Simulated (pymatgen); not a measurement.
# SiO₂ seen with X-rays and with neutrons

SiO₂ (space group Pnnm, No. 58), a = 4.958 Å, b = 8.741 Å and c = 8.679 Å (computed by DFT). The two patterns below are simulations from the same structure, for X-rays of 0.4592 Å and neutrons of 1.494 Å (without magnetic scattering). The axis d doesn’t depend on the wavelength, so lines of the same planes stand at the same place.

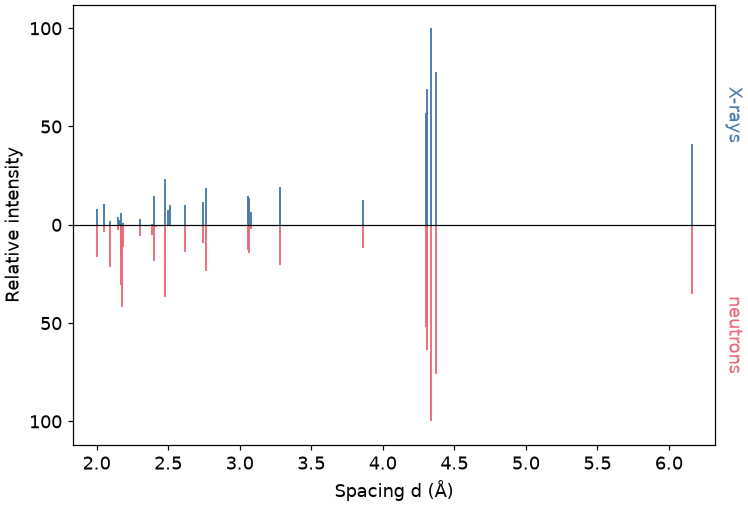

(002), at d = 4.339 Å, is the strongest line with both in the range shown. (132) goes from 1 % with X-rays to 42 % with neutrons. X-rays scatter from electrons, so Si with 14 of them outweighs O with 8, and the atoms' scattering falls off towards small d. Neutrons scatter from nuclei, without such a fall-off, and with scattering lengths that have nothing to do with the number of electrons: 4.1 fm for Si and 5.8 fm for O. The X-ray pattern was computed with B factors of 0.8 to 1.0 Å², the neutron pattern with B factors of 1.4 to 1.5 Å². Both patterns are scaled to their strongest line in the range shown; lines under about 0.5 % are missing. This is not the usual form of SiO₂, which has the space group P3₁21.

Wall times of the underlying runs (pymatgen, SiO2), all on 1 thread of Arm Neoverse N1, shared host:

| run | wall time |
| --- | --- |
| X-ray powder pattern | 2.5 s |
| neutron powder pattern | 2.5 s |
